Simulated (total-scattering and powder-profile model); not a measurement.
# Reading crystallite size from peak widths: Ti₂CuS₄

Ti₂CuS₄, cubic, space group Fd3̄m (No. 227), with a = 10.006 Å. The lines were simulated for Cu Kα₁ and Kα₂ radiation with everything equal but the crystallites: large ones, ones of 100 nm and 50 nm, and ones with a microstrain of 0.4 %. The left panel shows the shape that the simulation gives one line, without its neighbours; the right one shows the widths of all lines. All widths are those of the Kα₁ line alone; the Kα₂ line beside it widens the peak that is measured.

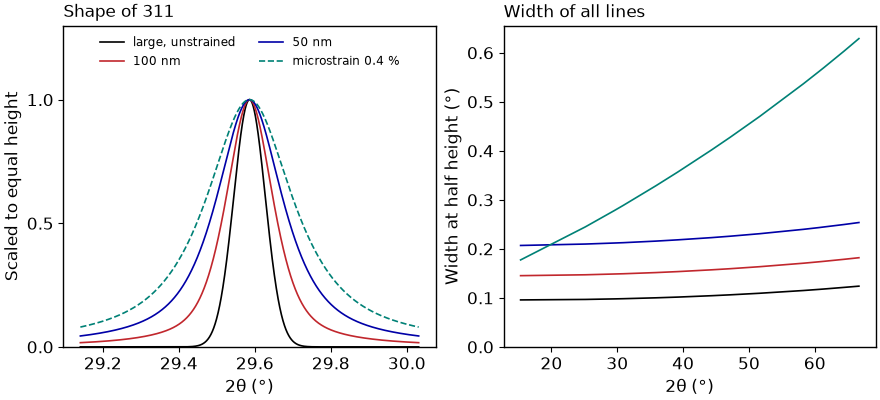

(311) at 29.6° is 0.098° wide for large, unstrained crystallites, which is the instrument's share, and 0.212° for crystallites of 50 nm. Scherrer's formula D = 0.9λ/(β cos θ), with the difference of 0.114° as β, gives 72 nm against the 50 nm put in; the two widths don't simply add, since the instrument's part is Gaussian and that of the size Lorentzian. Microstrain, a spread of the lattice constants, broadens lines by 4ε tan θ and so acts most at high angles (0.177° to 0.629° wide over this range at 0.4 %), while the size broadens them by 1/cos θ, nearly evenly at low angles. That difference tells the two apart.
